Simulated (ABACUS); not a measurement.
# Band-structure run of Ta

- system: Ta (Im-3m, 1 atom in the cell)
- method: Kohn-Sham DFT of a periodic cell, LDA-PW92, GBRV ultrasoft 1.5 LDA, no spin polarisation (ABACUS 3.10.1)

The structure derives from an entry of the Crystallography Open Database. It belongs to a series of runs on one base structure; here: bands on the converged density.

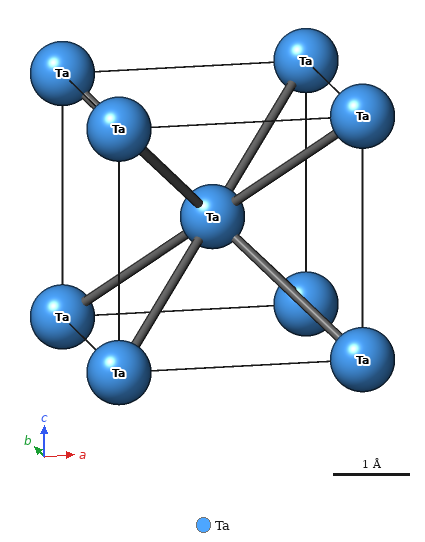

*The structure (ball-and-stick view of the cell 2 times as large as that of the calculation, set on its symmetry axes, seen slightly off an axis).*

Near neighbours in the crystal (not all of them lie inside the picture): Ta has 8 Ta at 2.86 Å.

The input:
```
INPUT_PARAMETERS
suffix              Ta
calculation         nscf
basis_type          pw
pseudo_dir          ./
symmetry            -1
dft_functional      LDA_X+LDA_C_PW
ecutwfc             40.0
pseudo_rcut         10
nspin               1
nbands              17
ks_solver           dav
smearing_method     fd
smearing_sigma      0.00367493
scf_thr             1e-08
scf_nmax            100
mixing_type         broyden
mixing_beta         0.7
ecutrho             320.0
init_chg            file
pw_diag_thr         1e-07
out_band            1
kpar                4
```

File STRU:
```
ATOMIC_SPECIES
Ta 180.9479 ta_lda_v1.uspp.F.UPF

LATTICE_CONSTANT
1.8897261246

LATTICE_VECTORS
-1.6512800000 1.6512800000 1.6512800000
1.6512800000 -1.6512800000 1.6512800000
1.6512800000 1.6512800000 -1.6512800000

ATOMIC_POSITIONS
Direct

Ta
0.0
1
0.0000000000 0.0000000000 0.0000000000 1 1 1
```

File KPT:
```
K_POINTS
8
Line
0.00000000 0.00000000 0.00000000 10 // G
0.50000000 -0.50000000 0.50000000 10 // H
0.00000000 0.00000000 0.50000000 10 // N
0.00000000 0.00000000 0.00000000 10 // G
0.25000000 0.25000000 0.25000000 10 // P
0.50000000 -0.50000000 0.50000000 1 // H
0.25000000 0.25000000 0.25000000 10 // P
0.00000000 0.00000000 0.50000000 1 // N
```

Machine: 4 threads of AMD EPYC (Zen 3), 192 GiB of memory available, shared host.

Run as:
```bash
OMP_NUM_THREADS=1 mpirun -np 4 abacus > log
```

Output:
```
ABACUS v3.10.1

               Atomic-orbital Based Ab-initio Computation at UStc

 ------------------------------------------------------------------------------------

 READING GENERAL INFORMATION
                           global_out_dir = OUT.Ta/
                           global_in_card = INPUT
                               pseudo_dir = ./
                              orbital_dir =
                                    DSIZE = 4
                                    GSIZE = 1

 READING UNITCELL INFORMATION
                                    ntype = 1
                  lattice constant (Bohr) = 1.88973
              lattice constant (Angstrom) = 1

 READING ATOM TYPE 1
                               atom label = Ta
                      L=0, number of zeta = 1
                      L=1, number of zeta = 1
                      L=2, number of zeta = 1
             number of atom for this type = 1

                        TOTAL ATOM NUMBER = 1
DIRECT COORDINATES
    atom                   x                   y                   z     mag                  vx                  vy                  vz
taud_Ta1            0.0000000000        0.0000000000        0.0000000000  0.0000        0.0000000000        0.0000000000        0.0000000000

                          Volume (Bohr^3) = 121.54
                             Volume (A^3) = 18.0103

 Lattice vectors: (Cartesian coordinate: in unit of a_0)
             -1.65128            +1.65128            +1.65128
             +1.65128            -1.65128            +1.65128
             +1.65128            +1.65128            -1.65128
 Reciprocal vectors: (Cartesian coordinate: in unit of 2 pi/a_0)
                   +0           +0.302795           +0.302795
            +0.302795                  +0           +0.302795
            +0.302795           +0.302795                  +0
 The esolver type has been set to : ksdft_pw

                PAO radial cut off (Bohr) = 10

 Read in pseudopotential file is ta_lda_v1.uspp.F.UPF
                     pseudopotential type = US
          exchange-correlation functional = PZ
                 nonlocal core correction = 1
                        valence electrons = 13
                                     lmax = 3
                           number of zeta = 5
                     number of projectors = 7
                           L of projector = 0
                           L of projector = 0
                           L of projector = 1
                           L of projector = 1
                           L of projector = 2
                           L of projector = 2
                           L of projector = 3
 XC functional updated to : LDA_X+LDA_C_PW
          exchange-correlation functional = LDA_X+LDA_C_PW
     initial pseudo atomic orbital number = 13

 SETUP THE ELECTRONS NUMBER
            electron number of element Ta = 13
      total electron number of element Ta = 13
            AUTOSET number of electrons:  = 13
                           occupied bands = 7
                                   NBANDS = 17
                                   NLOCAL = 9

%%%%%%%%%%%%%%%%%%%%%%%%%%%%%%%%%%%%%%%%%%%%%%%%%%%%%%%%%%%%%%%%%%%%%%%%%%%%%%%%%%%%%%%%%%%%%%%%%%%%%%%%%%
 Warning: the number of valence electrons in pseudopotential > 5 for Ta: [Xe] 4f14 5d3 6s2
 Pseudopotentials with additional electrons can yield (more) accurate outcomes, but may be less efficient.
 If you're confident that your chosen pseudopotential is appropriate, you can safely ignore this warning.
%%%%%%%%%%%%%%%%%%%%%%%%%%%%%%%%%%%%%%%%%%%%%%%%%%%%%%%%%%%%%%%%%%%%%%%%%%%%%%%%%%%%%%%%%%%%%%%%%%%%%%%%%%

 SETUP THE PLANE WAVE BASIS
 energy cutoff for charge/potential (unit:Ry) = 160
            fft grid for charge/potential = [ 24, 24, 24 ]
                        fft grid division = [ 1, 1, 1 ]
        big fft grid for charge/potential = [ 32, 32, 32 ]
                                     nbxx = 32768
                                     nrxx = 13824

 SETUP PLANE WAVES FOR CHARGE/POTENTIAL
                    number of plane waves = 4093
                         number of sticks = 345

 PARALLEL PW FOR CHARGE/POTENTIAL
     PROC   COLUMNS(POT)             PW
        1            345           4093
 --------------- sum -------------------
        1            345           4093
                            number of |g| = 73
                                  max |g| = 14.1195
                                  min |g| = 0

 energy cutoff for dense charge/potential (unit:Ry) = 320
      fft grid for dense charge/potential = [ 32, 32, 32 ]
                                     nrxx = 32768

 SETUP PLANE WAVES FOR dense CHARGE/POTENTIAL
                    number of plane waves = 11849
                         number of sticks = 709

 PARALLEL PW FOR dense CHARGE/POTENTIAL
     PROC   COLUMNS(POT)             PW
        1            709          11849
 --------------- sum -------------------
        1            709          11849
                            number of |g| = 147
                                  max |g| = 28.7891
                                  min |g| = 0

----------- Double Check Mixing Parameters Begin ------------
mixing_type: broyden
mixing_beta: 0.7
mixing_gg0: 1
mixing_gg0_min: 0.1
mixing_ndim: 8
----------- Double Check Mixing Parameters End ------------

 SETUP K-POINTS
                                    nspin = 1
                                   nkstot = 62
K-POINTS DIRECT COORDINATES
 KPOINTS    DIRECT_X    DIRECT_Y    DIRECT_Z  WEIGHT
       1  0.00000000  0.00000000  0.00000000  1.0000
       2  0.05000000 -0.05000000  0.05000000  1.0000
       3  0.10000000 -0.10000000  0.10000000  1.0000
       4  0.15000000 -0.15000000  0.15000000  1.0000
       5  0.20000000 -0.20000000  0.20000000  1.0000
       6  0.25000000 -0.25000000  0.25000000  1.0000
       7  0.30000000 -0.30000000  0.30000000  1.0000
       8  0.35000000 -0.35000000  0.35000000  1.0000
       9  0.40000000 -0.40000000  0.40000000  1.0000
      10  0.45000000 -0.45000000  0.45000000  1.0000
      11  0.50000000 -0.50000000  0.50000000  1.0000
      12  0.45000000 -0.45000000  0.50000000  1.0000
      13  0.40000000 -0.40000000  0.50000000  1.0000
      14  0.35000000 -0.35000000  0.50000000  1.0000
      15  0.30000000 -0.30000000  0.50000000  1.0000
      16  0.25000000 -0.25000000  0.50000000  1.0000
      17  0.20000000 -0.20000000  0.50000000  1.0000
      18  0.15000000 -0.15000000  0.50000000  1.0000
      19  0.10000000 -0.10000000  0.50000000  1.0000
      20  0.05000000 -0.05000000  0.50000000  1.0000
      21  0.00000000  0.00000000  0.50000000  1.0000
      22  0.00000000  0.00000000  0.45000000  1.0000
      23  0.00000000  0.00000000  0.40000000  1.0000
      24  0.00000000  0.00000000  0.35000000  1.0000
      25  0.00000000  0.00000000  0.30000000  1.0000
      26  0.00000000  0.00000000  0.25000000  1.0000
      27  0.00000000  0.00000000  0.20000000  1.0000
      28  0.00000000  0.00000000  0.15000000  1.0000
      29  0.00000000  0.00000000  0.10000000  1.0000
      30  0.00000000  0.00000000  0.05000000  1.0000
[... 32 further k points ...]

           k-point number in this process = 16
       minimum distributed K point number = 15

[... K-POINTS CARTESIAN COORDINATES: 16 rows ...]

[... K-POINTS DIRECT COORDINATES: 16 rows ...]

 SETUP PLANE WAVES FOR WAVE FUNCTIONS
     energy cutoff for wavefunc (unit:Ry) = 40
              fft grid for wave functions = [ 24, 24, 24 ]
                    number of plane waves = 791
                         number of sticks = 117

 PARALLEL PW FOR WAVE FUNCTIONS
     PROC   COLUMNS(POT)             PW
        1            117            791
 --------------- sum -------------------
        1            117            791

 SETUP NONLOCAL PSEUDOPOTENTIALS IN PLANE WAVE BASIS
 Ta non-local projectors:
 projector 1 L=0
 projector 2 L=0
 projector 3 L=1
 projector 4 L=1
 projector 5 L=2
 projector 6 L=2
 projector 7 L=3
      TOTAL NUMBER OF NONLOCAL PROJECTORS = 25

 Init Non-Local PseudoPotential table :
 Init Non-Local-Pseudopotential done.

                                     npwx = 535

 Make real space PAO into reciprocal space.
       max mesh points in Pseudopotential = 743
     dq(describe PAO in reciprocal space) = 0.01
                                    max q = 763

 number of pseudo atomic orbitals for Ta is 5
WARNING: norm of atomic wavefunction # 3 of atomic type Ta is 0.99994, renormalized
WARNING: norm of atomic wavefunction # 4 of atomic type Ta is 0.999863, renormalized
WARNING: norm of atomic wavefunction # 5 of atomic type Ta is 0.989535, renormalized

 -------------------------------------------
 NONSELF-CONSISTENT
 -------------------------------------------
                                 init_chg = file
 try to read charge from file
 Read in the charge density: OUT.Ta//Ta-CHARGE-DENSITY.restart

 PW ALGORITHM --------------- ION=   1  ELEC=   1--------------------------------
 k(1/62) Iter steps (avg)=11 threshold=1e-07
 k(2/62) Iter steps (avg)=10 threshold=1e-07
 k(3/62) Iter steps (avg)=10 threshold=1e-07
 k(4/62) Iter steps (avg)=12 threshold=1e-07
 k(5/62) Iter steps (avg)=15 threshold=1e-07
 k(6/62) Iter steps (avg)=13 threshold=1e-07
 k(7/62) Iter steps (avg)=12 threshold=1e-07
 k(8/62) Iter steps (avg)=10 threshold=1e-07
 k(9/62) Iter steps (avg)=10 threshold=1e-07
 k(10/62) Iter steps (avg)=12 threshold=1e-07
 k(11/62) Iter steps (avg)=12 threshold=1e-07
 k(12/62) Iter steps (avg)=16 threshold=1e-07
 k(13/62) Iter steps (avg)=13 threshold=1e-07
 k(14/62) Iter steps (avg)=12 threshold=1e-07
 k(15/62) Iter steps (avg)=11 threshold=1e-07
 k(16/62) Iter steps (avg)=12 threshold=1e-07
[... levels at 16 k points of this process ...]

 Density error is 0.00000000000
                          Error Threshold = 1.00000000000e-07
----------------------------------------------------------
     Energy           Rydberg                 eV
----------------------------------------------------------
 E_KohnSham     -141.9811556447      -1931.7527253922
 E_KS(sigma->0) -141.9803862576      -1931.7422573449
 E_Harris       -141.9811556447      -1931.7527253922
 E_band         -7.9929180468        -108.7492290830
 E_one_elec     -15.5540290474       -211.6234219015
 E_Hartree      14.1864671953        193.0167883465
 E_xc           -42.0642315950       -572.3132316836
 E_Ewald        -98.5478234236       -1340.8119240589
 E_entropy(-TS) -0.0015387740        -0.0209360947
 E_descf        0.0000000000         0.0000000000
 E_exx          0.0000000000         0.0000000000
 E_Fermi        1.3915337119         18.9327874407
----------------------------------------------------------

 charge density convergence is achieved
 final etot is -1931.7527254 eV
 EFERMI = 18.932787441 eV

 STATE ENERGY(eV) AND OCCUPATIONS    NSPIN == 1
 1/16 kpoint (Cartesian) = 0.0000 0.0000 0.0000 (531 pws)
       1       -48.8393      0.0322581
       2       -14.7480      0.0322581
       3       -14.7480      0.0322581
       4       -14.7480      0.0322581
       5        10.3949      0.0322581
       6        18.9702      0.0103677
       7        18.9702      0.0103677
       8        18.9702      0.0103677
       9        22.2248    8.20649e-31
      10        22.2248    8.20649e-31
      11        32.9688        0.00000
      12        32.9688        0.00000
      13        32.9688        0.00000
      14        44.4500        0.00000
      15        44.4500        0.00000
      16        46.2889        0.00000
      17        46.2889        0.00000

 2/16 kpoint (Cartesian) = 0.0000 0.030280 0.0000 (535 pws)
       1       -48.8337      0.0322581
       2       -14.7919      0.0322581
       3       -14.7675      0.0322581
       4       -14.7675      0.0322581
       5        10.6189      0.0322581
       6        18.9392      0.0150904
       7        18.9392      0.0150904
       8        19.0756     0.00175190
       9        21.8516    1.43294e-27
      10        22.3507    6.61769e-32
      11        33.3539        0.00000
      12        33.3539        0.00000
      13        33.3844        0.00000
      14        41.6559        0.00000
      15        44.7444        0.00000
      16        46.1007        0.00000
      17        46.1007        0.00000

 3/16 kpoint (Cartesian) = 0.0000 0.060559 0.0000 (527 pws)
       1       -48.8176      0.0322581
       2       -14.9084      0.0322581
       3       -14.8242      0.0322581
       4       -14.8242      0.0322581
       5        11.2636      0.0322581
       6        18.8880      0.0229085
       7        18.8880      0.0229085
       8        19.3890    3.51308e-06
       9        20.9082    2.23974e-19
      10        22.6970    6.50253e-35
      11        34.4297        0.00000
      12        34.4516        0.00000
      13        34.4516        0.00000
      14        38.1884        0.00000
      15        45.3870        0.00000
      16        45.3870        0.00000
      17        45.6462        0.00000

 4/16 kpoint (Cartesian) = 0.0000 0.090839 0.0000 (526 pws)
       1       -48.7931      0.0322581
       2       -15.0709      0.0322581
       3       -14.9130      0.0322581
       4       -14.9130      0.0322581
       5        12.2484      0.0322581
       6        18.9085      0.0199687
       7        18.9085      0.0199687
       8        19.7077    5.99497e-09
       9        19.9003    1.27310e-10
      10        23.1334    1.05385e-38
      11        35.2347        0.00000
      12        35.7381        0.00000
      13        36.0916        0.00000
      14        36.0916        0.00000
      15        43.9514        0.00000
      16        43.9514        0.00000
      17        47.1921        0.00000

 5/16 kpoint (Cartesian) = 0.0000 0.12112 0.0000 (530 pws)
       1       -48.7631      0.0322581
       2       -15.2412      0.0322581
       3       -15.0264      0.0322581
       4       -15.0264      0.0322581
       5        13.4365      0.0322581
       6        18.4713      0.0322549
       7        19.0953     0.00120336
       8        19.0953     0.00120336
       9        20.5911    1.27286e-16
      10        23.3905    6.16171e-41
      11        33.2912        0.00000
      12        37.0494        0.00000
      13        37.7994        0.00000
      14        37.7994        0.00000
      15        42.2715        0.00000
      16        42.2715        0.00000
      17        49.3820        0.00000

 6/16 kpoint (Cartesian) = 0.0000 0.15140 0.0000 (522 pws)
       1       -48.7311      0.0322581
       2       -15.3861      0.0322581
       3       -15.1532      0.0322581
       4       -15.1532      0.0322581
       5        14.6048      0.0322581
       6        17.3234      0.0322581
       7        19.5175    2.69326e-07
       8        19.5175    2.69325e-07
       9        21.4304    6.52330e-24
      10        23.2328    1.44285e-39
      11        32.7917        0.00000
      12        37.6011        0.00000
      13        37.6011        0.00000
      14        38.2486        0.00000
      15        42.5639        0.00000
      16        42.5639        0.00000
      17        47.9925        0.00000

[... levels at 10 further k points ...]

 --------------------------------------------
 !FINAL_ETOT_IS -1931.752725392224 eV
 --------------------------------------------

 Output bands in file: OUT.Ta/BANDS_1.dat
```

Standard output:
```
ABACUS v3.10.1

               Atomic-orbital Based Ab-initio Computation at UStc

 dft_functional readin is: LDA_X+LDA_C_PW
 dft_functional in pseudopot file is: PZ
 Please make sure this is what you need

%%%%%%%%%%%%%%%%%%%%%%%%%%%%%%%%%%%%%%%%%%%%%%%%%%%%%%%%%%%%%%%%%%%%%%%%%%%%%%%%%%%%%%%%%%%%%%%%%%%%%%%%%
 Warning: the number of valence electrons in pseudopotential > 5 for Ta: [Xe] 4f14 5d3 6s2
 Pseudopotentials with additional electrons can yield (more) accurate outcomes, but may be less efficient.
 If you're confident that your chosen pseudopotential is appropriate, you can safely ignore this warning.
%%%%%%%%%%%%%%%%%%%%%%%%%%%%%%%%%%%%%%%%%%%%%%%%%%%%%%%%%%%%%%%%%%%%%%%%%%%%%%%%%%%%%%%%%%%%%%%%%%%%%%%%%

 UNIFORM GRID DIM        : 24 * 24 * 24
 UNIFORM GRID DIM(BIG)   : 32 * 32 * 32
 UNIFORM GRID DIM(DENSE) : 32 * 32 * 32
func,idLDA_X 1
func,idLDA_C_PW 12
 ---------------------------------------------------------
 ---------------------------------------------------------
 SPIN    KPOINTS         PROCESSORS  THREADS
 1       62              4           4
 ---------------------------------------------------------
 Use plane wave basis
 ---------------------------------------------------------
 ELEMENT NATOM       XC
 Ta      1
 ---------------------------------------------------------
 Initial plane wave basis and FFT box
 ---------------------------------------------------------
 -------------------------------------------
 NONSELF-CONSISTENT :
 -------------------------------------------
 START CHARGE      : file
 ITER       ETOT/eV          EDIFF/eV         DRHO     TIME/s
 DA1     -1.93175273e+03   0.00000000e+00   0.0000e+00   0.77
```

Key numbers:

- outcome: converged
- space group (tolerance 0.01 Å): Im-3m (229)
- electrons treated: 13
- Fermi energy of the self-consistent step: 18.345 eV
- wall time: 3.6 s (CPU time 10 s)
- peak memory: 0.48 GiB

Notes:

Spin–orbit coupling is left out, which matters for Ta.
